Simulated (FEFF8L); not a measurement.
# EXAFS of TlBi₂ at the Bi L₃ edge

TlBi₂ in the hexagonal space group P6/mmm, with a = 5.709 Å and c = 3.394 Å. The EXAFS of the Bi atoms was computed with FEFF from the structure: scattering paths within 6.5 Å, amplitude factor 1. Left: the oscillations, weighted by k². Right: the size of their Fourier transform over k from 3 to 14.5 1/Å. Ticks at the foot mark the neighbours' distances.

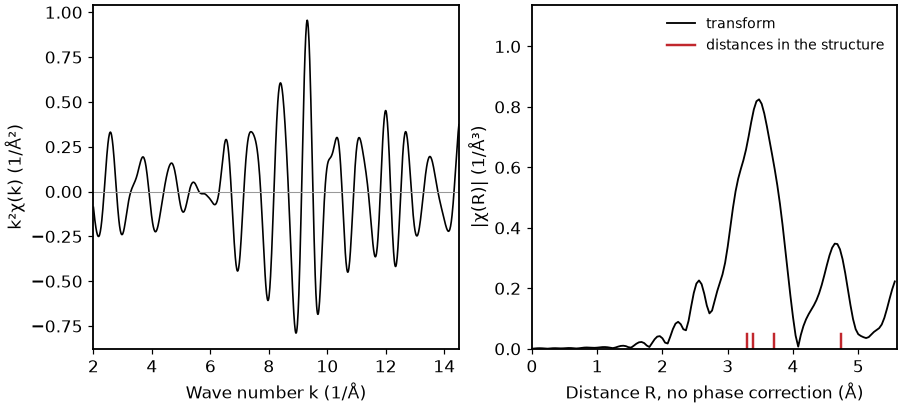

The nearest neighbours are three Bi at 3.30 Å, two Bi at 3.39 Å, six Tl at 3.71 Å and six Bi at 4.73 Å. The transform's peaks needn't stand at these distances: no phase correction is made, shells interfere, scattering over several neighbours adds peaks of its own, and a heavy neighbour alone can give two peaks. The highest peak lies at 3.47 Å. The curves are for 77 K; the thermal damping follows a Debye model with 140 K, an assumed value. As all pairs share one Debye temperature, stiff bonds come out too soft and soft ones too stiff. The cell comes from a calculation, not from diffraction.

Wall times in the study that this comes from, which may hold more runs than are used here (FEFF8L, TlBi2, core hole full), all on 1 thread of Arm Neoverse V2, shared host:

| run | wall time |
| --- | --- |
| EXAFS paths | 4.3 s |
| EXAFS from stored paths | 0.05 s |

Each time is that of one step. Some steps read the files of earlier runs, which need not all be listed here.
